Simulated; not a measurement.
# TiO2 (Anatase, I4_1/amd): modes against biaxial strain in the (001) plane, that of a and b, part 3 of 4

Aim: how do the optical modes of TiO2 (Anatase, I4_1/amd) shift and split under this strain?

DFT PBEsol, scalar-relativistic, plane waves, PAW; PAW set soft_1.

So far, mean high-frequency dielectric constant: step 4 (zone-centre response at rest) 6.66.

**6. Modes of this member: biaxial strain of +4 % in the (001) plane, that of a and b**

The zone-centre modes follow for biaxial strain of +4 % in the (001) plane, that of a and b, with the response to a field.

input.yaml

```yaml
crystal:
  lattice:
    - [-1.9602541739, 1.9602541739, 4.5424310223]
    - [1.9602541739, -1.9602541739, 4.5424310223]
    - [1.9602541739, 1.9602541739, -4.5424310223]
  atoms:
    - { symbol: O, position: [0.2138199935, 0.2138199935, 0.0] }
    - { symbol: O, position: [0.9638199935, 0.4638199935, 0.5] }
    - { symbol: O, position: [0.5361800065, 0.0361800065, 0.5] }
    - { symbol: O, position: [0.7861800065, 0.7861800065, 0.0] }
    - { symbol: Ti, position: [0.0, 0.0, 0.0] }
    - { symbol: Ti, position: [0.75, 0.25, 0.5] }
kpoints:
  mp_grid: { grid: [12, 12, 12] }
hamiltonian:
  xc: pbesol
  pseudopotentials: { kind: paw, paw: { folder: soft_1 }, xc_functional: pbe }
scf:
  occupations: { method: fixed }
output:
  eigenvalues: true
phonons:
  method: dfpt
  dielectric: true
  rigid_motions: translations
```

Started as:

```console
$ dft run input.yaml --threads 4 --pin off --max-ram 16384MiB --backend cpu --events-out ev --progress --plain --runs-dir out
```

Numbers of over 12 decimals in the logs are rounded to 6 here.

The log of the run:

```text
[...]
Crystal: 6 atoms, lattice volume = 69.819 Å³
Basis set: ecut = 420 eV, 1371 PW (Γ), exchange–correlation on 72×72×72 points (8 copies of the dense FFT grid, shifted against one another)
Bands: 30, of which v1, the nominal top of the filled ones, is band 24 counted from 1 (23 counted from 0)
Symmetry: 16 space group operations
k-points: 868 of 1728 (irreducible under 1 space group operation, time reversal used)
[...]
SCF iter   1: F=—  HF=-7199.809808 eV  |F-HF|=—  |Δ(HF+E_count)|=         —  Δρ=4.89e-2  dr2=1.79e0  ethr=3.10e-3  ⟨swp⟩=3.7  Hψ=86878  notcnv=0  defer=1514
[...]
SCF iter  10: F=-7199.557315 eV  HF=-7199.557315 eV  |F-HF|=5.46e-12  |Δ(HF+E_count)|=  1.60e-10  Δρ=1.14e-7  dr2=9.22e-12  ethr=1.00e-12  ⟨swp⟩=11.6  Hψ=149118  notcnv=0
SCF 1 converged in 10 iterations: F = -7199.557315 eV  dr2 = 9.22e-12
[...]
Bands: 25, of which v1, the nominal top of the filled ones, is band 24 counted from 1 (23 counted from 0)
k-points: 159 of 1728
[...]
Eigensolver: Dense (159 Hₖ)
SCF iter   1: F=—  HF=-7199.541363 eV  |F-HF|=—  |Δ(HF+E_count)|=         —  Δρ=2.55e-4  dr2=1.06e-5  ethr=1.00e-1
[...]
SCF iter   4: F=-7199.541367 eV  HF=-7199.541367 eV  |F-HF|=3.63e-8  |Δ(HF+E_count)|=   2.23e-6  Δρ=1.39e-5  dr2=6.75e-8  ethr=1.96e-8
SCF 1 converged in 4 iterations: F = -7199.541367 eV  dr2 = 6.75e-8
[...]
SCF converged after 10 iterations
Free energy (F): -7199.557315 eV
[...]
Internal energy: -7199.557315 eV  (E = F + TS)
E sigma→0 (E₀):  -7199.557315 eV
Fermi energy:    6.795491 eV
[...]
--- Band table (eV; the first three rows and the last of 868) ---
  k-point 0: bands = [... 20 lower, 6.1905, 6.2376, 6.2503, 6.2503, 8.6195, 9.5573, 10.3050, 10.3050, ... 2 higher]
  k-point 1: bands = [... 20 lower, 6.0049, 6.0175, 6.1743, 6.3707, 8.9143, 9.6028, 10.0616, 10.2465, ... 2 higher]
  k-point 2: bands = [... 20 lower, 5.5037, 5.7851, 6.2377, 6.3981, 9.4929, 9.6927, 9.7837, 10.1668, ... 2 higher]
  k-point 867: bands = [... 20 lower, 5.5571, 5.5571, 6.5026, 6.5026, 9.0698, 9.0698, 10.4100, 10.4100, ... 2 higher]
[...]
ASR residual: 5.427e-5 → 0.000e0 eV/Å²; symmetrization residual: 1.554e-5 eV/Å²
  ASR residual per site (eV/Å²): 5.43e-5 5.43e-5 5.43e-5 5.43e-5 4.03e-5 4.03e-5
[...]
ε∞ (high-frequency dielectric tensor):
        6.877094     0.000000     0.000000
        0.000000     6.877094     0.000000
        0.000000     0.000000     6.551207
[...]
Born effective charges Z* (e; rows j = field, columns β = displacement):
    site 0:
        -1.13769   -0.00000    0.00000
        -0.00000   -5.22974   -0.00000
         0.00000    0.00000   -3.01067
    site 1:
        -5.22974    0.00000    0.00000
         0.00000   -1.13769   -0.00000
         0.00000    0.00000   -3.01067
    site 2:
        -1.13769   -0.00000    0.00000
        -0.00000   -5.22974    0.00000
         0.00000   -0.00000   -3.01067
    site 3:
        -5.22974    0.00000    0.00000
        -0.00000   -1.13769    0.00000
        -0.00000   -0.00000   -3.01067
    site 4:
         6.36743    0.00000   -0.00000
         0.00000    6.36743   -0.00000
        -0.00000   -0.00000    6.02133
    site 5:
         6.36743   -0.00000    0.00000
         0.00000    6.36743   -0.00000
         0.00000    0.00000    6.02133
  Z* charge neutrality: 1.974e-3 e pre-enforcement
[...]
optical modes at Γ without the LO–TO term, one row a degenerate level:
      ω (cm⁻¹)  modes    IR ((D/Å)²/amu)
        -85.56      2           225.0598
        -64.67      2             0.0000
        200.59      2             0.0000
        369.78      2            18.3284
        371.26      1            87.2318
        389.21      1             0.0000
        497.45      1             0.0000
        527.66      1             0.0000
        529.14      2             0.0000
        566.53      1             0.0000
  optical modes at Γ + LO–TO along q̂ = [1.0000, 0.0000, 0.0000]:
      ω (cm⁻¹)  modes    IR ((D/Å)²/amu)
        -85.56      1           112.5299
        -64.67      2             0.0000
        200.59      2             0.0000
        349.95      1             0.9813
        369.78      1             9.1642
        371.26      1            87.2318
        389.21      1             0.0000
        497.45      1             0.0000
        527.66      1             0.0000
[...]
optical modes at Γ + LO–TO along q̂ = [0.0000, 1.0000, 0.0000]:
      ω (cm⁻¹)  modes    IR ((D/Å)²/amu)
[...]
566.53      1             0.0000
        739.95      1           120.7128
  optical modes at Γ + LO–TO along q̂ = [0.0000, 0.0000, 1.0000]:
      ω (cm⁻¹)  modes    IR ((D/Å)²/amu)
        -85.56      2           225.0598
        -64.67      2             0.0000
        200.59      2             0.0000
        369.78      2            18.3284
        389.21      1             0.0000
        497.45      1             0.0000
        527.66      1             0.0000
        529.14      2             0.0000
        566.53      1             0.0000
        737.97      1            87.2318
```

Wall time 9.4 min (4 threads of Arm Neoverse V1, shared host); peak memory 7.4 GiB; 36 min of CPU time.

This step gave:

* sum-rule residual before enforcement: 5.43e-5 eV/Å²
* miss of the charge sum rule: 0.001974 e
* estimated error of the dielectric tensor: 0.02083
* estimated error of the Born charges: 0.02033 e
* highest optical mode at the zone centre (no LO-TO term): 566.5 cm⁻¹
* lowest optical zone-centre mode: -85.56 cm⁻¹
* mean high-frequency dielectric constant: 6.768
* largest Born charge (third of the trace): 6.252 e
* top of the zone-centre spectrum with the field: 740.0 cm⁻¹

Without the LO-TO term. Patterns of degenerate modes are one choice out of their space. The modes at Γ (shares of kinetic energy by element, %) (negative means imaginary):

| mode | frequency (cm⁻¹) | symmetry | O % | Ti % |
| --- | --- | --- | --- | --- |
| 1 | -85.6 | Eu | 61 | 39 |
| 2 | -85.6 | Eu | 61 | 39 |
| 3 | -64.7 | Eg | 1 | 99 |
| 4 | -64.7 | Eg | 1 | 99 |
| 5 | 0.0 | acoustic | 40 | 60 |
| 6 | 0.0 | acoustic | 40 | 60 |
| 7 | 0.0 | acoustic | 40 | 60 |
| 8 | 200.6 | Eg | 100 | 0 |
| 9 | 200.6 | Eg | 100 | 0 |
| 10 | 369.8 | Eu | 99 | 1 |
| 11 | 369.8 | Eu | 99 | 1 |
| 12 | 371.3 | A2u | 60 | 40 |
| 13 | 389.2 | B1g | 1 | 99 |
| 14 | 497.4 | B1g | 99 | 1 |
| 15 | 527.7 | A1g | 100 | 0 |
| 16 | 529.1 | Eg | 99 | 1 |
| 17 | 529.1 | Eg | 99 | 1 |
| 18 | 566.5 | B2u | 100 | 0 |

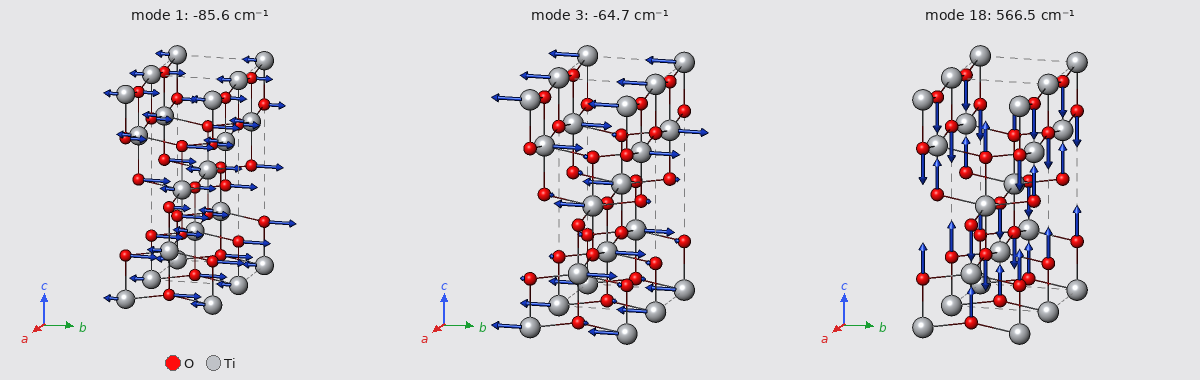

Displacement patterns of modes 1, 3 and 18 at Γ; arrows are exaggerated. 2×1×1 conventional cells are drawn. Some periodic images of atoms are drawn too.

Transverse modes; imaginary modes are left out. Infrared lines, with heights relative to the strongest:

| position (cm⁻¹) | relative intensity |
| --- | --- |
| 201 | 0.0 |
| 370 | 21 |
| 371 | 100 |
| 389 | 0.0 |
| 497 | 0.0 |
| 528 | 0.0 |
| 529 | 0.0 |
| 566 | 0.0 |

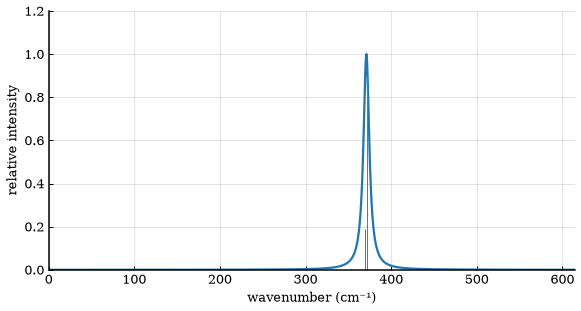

The infrared spectrum, broadened with Lorentzians of width 8 cm⁻¹; bars mark the lines.

Without the LO-TO term the lowest optical mode is imaginary, 85.6i cm⁻¹, so the energy falls along it, and the highest lies at 566.5 cm⁻¹.

**7. A member of the series: biaxial strain of -4 % in the (001) plane, that of a and b**

The cell takes a biaxial strain of -4 % in the (001) plane, that of a and b. The strained lengths are held, while the rest of the cell and the atoms relax.

input.yaml

```yaml
crystal:
  lattice:
    - [-1.8094653914, 1.8094653914, 5.0213362931]
    - [1.8094653914, -1.8094653914, 5.0213362931]
    - [1.8094653914, 1.8094653914, -5.0213362931]
  atoms:
    - { symbol: O, position: [0.201226536, 0.201226536, 0.0] }
    - { symbol: O, position: [0.951226536, 0.451226536, 0.5] }
    - { symbol: O, position: [0.548773464, 0.048773464, 0.5] }
    - { symbol: O, position: [0.798773464, 0.798773464, 0.0] }
    - { symbol: Ti, position: [0.0, 0.0, 0.0] }
    - { symbol: Ti, position: [0.75, 0.25, 0.5] }
  conventional_axes: [[0, 1, 1], [1, 0, 1], [1, 1, 0]]
kpoints:
  mp_grid: { grid: [12, 12, 12] }
hamiltonian:
  xc: pbesol
  pseudopotentials: { kind: paw, paw: { folder: soft_1 }, xc_functional: pbe }
scf:
  occupations: { method: fixed }
output:
  forces: true
  stress: true
  eigenvalues: true
relax:
  adjacent_minimum: "off"
  f_tol: 0.001
  max_steps: 60
  cell: { stress_tol: 0.01, fix: [a, b, gamma] }
```

The log of the run:

```text
[...]
Crystal: 6 atoms, lattice volume = 65.763 Å³
Basis set: ecut = 420 eV, 1293 PW (Γ), FFT grids on a1+a3, a2+a3, a3, exchange–correlation on 50×50×80 points (8 copies of the dense FFT grid, shifted against one another)
Bands: 30, of which v1, the nominal top of the filled ones, is band 24 counted from 1 (23 counted from 0)
Symmetry: 16 space group operations
[...]
cell:  # Å, volume = 66.8969 Å³
    - [-1.8094653914, 1.8094653914, 5.107940]
    - [1.8094653914, -1.8094653914, 5.107940]
    - [1.8094653914, 1.8094653914, -5.107940]
  atoms:
    - { symbol: O, position: [0.199234, 0.199234, 0] }
    - { symbol: O, position: [0.949234, 0.449234, 0.5] }
    - { symbol: O, position: [0.550766, 0.050766, 0.500000] }
    - { symbol: O, position: [0.800766, 0.800766, 0] }
    - { symbol: Ti, position: [0, 0, 0] }
    - { symbol: Ti, position: [0.750000, 0.250000, 0.500000] }
[key lines of the parts left out:]
SCF converged after 8 iterations
Free energy (F): -7199.567595 eV
Fermi energy:    7.354850 eV
P = ⅓ Tr σ = 7.0921 GPa (70.921 kbar)
```

Run time: 44 s. Hardware: 4 threads; peak memory 0.56 GiB; 2.9 min of CPU time.

The steps of the relaxation:

| step | energy less that of the first step (eV) | largest force component (eV/Å) | pressure (GPa) | volume (Å³) |
| --- | --- | --- | --- | --- |
| 1 | 0.0000 | 0.0728 | 10.69 | 65.76 |
| 2 | -0.0085 | 0.0413 | 9.11 | 66.24 |
| 3 | -0.0112 | 0.0095 | 7.16 | 66.85 |
| 4 | -0.0112 | 0.0047 | 7.16 | 66.84 |
| 5 | -0.0112 | 0.0000 | 7.18 | 66.84 |
| 6* | -0.0148 | 0.0009 | 7.27 | 66.84 |
| 7 | -0.0147 | 0.0001 | 7.10 | 66.89 |
| 8* | -0.0148 | 0.0000 | 7.10 | 66.89 |
| 9 | -0.0148 | 0.0000 | 7.09 | 66.90 |
| 10* | -0.0148 | 0.0000 | 7.09 | 66.90 |

Relaxation steps marked * repeat the geometry before them on a plane-wave basis chosen anew for their cell, so energy and pressure can jump there.

Forces are held to the 16 operations that the run works with; a distortion that breaks them can't arise in this run.

| conventional cell, symmetrised | before | after | change |
| --- | --- | --- | --- |
| a (Å) | 3.619 | 3.619 | +0.0 % |
| b (Å) | 3.619 | 3.619 | +0.0 % |
| c (Å) | 10.043 | 10.216 | +1.7 % |
| volume (Å³/atom) | 10.96 | 11.15 | +1.7 % |

The atoms that moved most (Å, as changes of fractional coordinates times the final cell):

| atom | dx | dy | dz | length |
| --- | --- | --- | --- | --- |
| O4 | 0.000 | 0.000 | 0.020 | 0.020 |
| O3 | 0.000 | 0.000 | 0.020 | 0.020 |
| O1 | 0.000 | 0.000 | -0.020 | 0.020 |
| O2 | 0.000 | 0.000 | -0.020 | 0.020 |

The relaxed structure:

```xyz
6
Lattice="-1.8095 1.8095 5.1079 1.8095 -1.8095 5.1079 1.8095 1.8095 -5.1079" Properties=species:S:1:pos:R:3 pbc="T T T"
O     0.0000    0.0000    2.0353
O     0.0000    1.8095    4.5893
O     0.0000    1.8095    0.5186
O     0.0000    0.0000    8.1805
Ti    0.0000    0.0000    0.0000
Ti    0.0000    1.8095    2.5540
```

Numbers from this step:

- pressure: 7.092 GPa
- gap on the k-mesh: 2.537 eV
- volume per atom: 11.15 Å³

The largest force component left is 0.0036 meV/Å.

**8. Zone-centre modes of the member: biaxial strain of -4 % in the (001) plane, that of a and b**

The zone-centre modes follow for biaxial strain of -4 % in the (001) plane, that of a and b, with the response to a field.

input.yaml, the sections that differ from step 7:

```yaml
crystal:
  lattice:
    - [-1.8094653914, 1.8094653914, 5.1079396648]
    - [1.8094653914, -1.8094653914, 5.1079396648]
    - [1.8094653914, 1.8094653914, -5.1079396648]
  atoms:
    - { symbol: O, position: [0.199233512, 0.199233512, 0.0] }
    - { symbol: O, position: [0.949233512, 0.449233512, 0.5] }
    - { symbol: O, position: [0.550766488, 0.050766488, 0.5] }
    - { symbol: O, position: [0.800766488, 0.800766488, 0.0] }
    - { symbol: Ti, position: [0.0, 0.0, 0.0] }
    - { symbol: Ti, position: [0.75, 0.25, 0.5] }
output:
  eigenvalues: true
phonons:
  method: dfpt
  dielectric: true
  rigid_motions: translations
# kpoints, hamiltonian, scf: as in step 7
# relax: removed
```

The log of the run:

```text
[...]
Crystal: 6 atoms, lattice volume = 66.897 Å³
Basis set: ecut = 420 eV, 1317 PW (Γ), exchange–correlation on 80×80×80 points (8 copies of the dense FFT grid, shifted against one another)
Bands: 30, of which v1, the nominal top of the filled ones, is band 24 counted from 1 (23 counted from 0)
Symmetry: 16 space group operations
k-points: 868 of 1728 (irreducible under 1 space group operation, time reversal used)
[...]
ω (cm⁻¹)  modes    IR ((D/Å)²/amu)
[...]
optical modes at Γ + LO–TO along q̂ = [0.0000, 1.0000, 0.0000]:
      ω (cm⁻¹)  modes    IR ((D/Å)²/amu)
[...]
optical modes at Γ + LO–TO along q̂ = [0.0000, 0.0000, 1.0000]:
      ω (cm⁻¹)  modes    IR ((D/Å)²/amu)
[...]
517.70      1             0.0000
        522.46      1             0.0000
        690.04      1            69.4271
        709.08      2             0.0000
[key lines of the parts left out:]
SCF converged after 11 iterations
Free energy (F): -7199.567595 eV
Fermi energy:    7.354852 eV
```

It took 11 min on 4 threads; peak memory 7.2 GiB.

This step gave:

```
sum-rule residual before enforcement                    : 1.23e-4 eV/Å²
miss of the charge sum rule                             : 0.005309 e
estimated error of the dielectric tensor                : 0.02029
estimated error of the Born charges                     : 0.02163 e
highest optical mode at the zone centre (no LO-TO term) : 709.1 cm⁻¹
lowest optical zone-centre mode                         : 113.0 cm⁻¹
mean high-frequency dielectric constant                 : 6.461
largest Born charge (third of the trace)                : 6.099 e
mean static dielectric constant                         : 29.60
top of the zone-centre spectrum with the field          : 913.7 cm⁻¹
```

(Part 3 of 4 ends here.)

[Logs are printed without paths, hosts, clocks, repeated set-up lines and the standing remarks that a program may print on its own settings, such as how far it seeks lower states.]

[Hosts, paths, dates, database ids (printed as entryN), source tags and the programs' standing remarks are cut or masked in the printed files.]
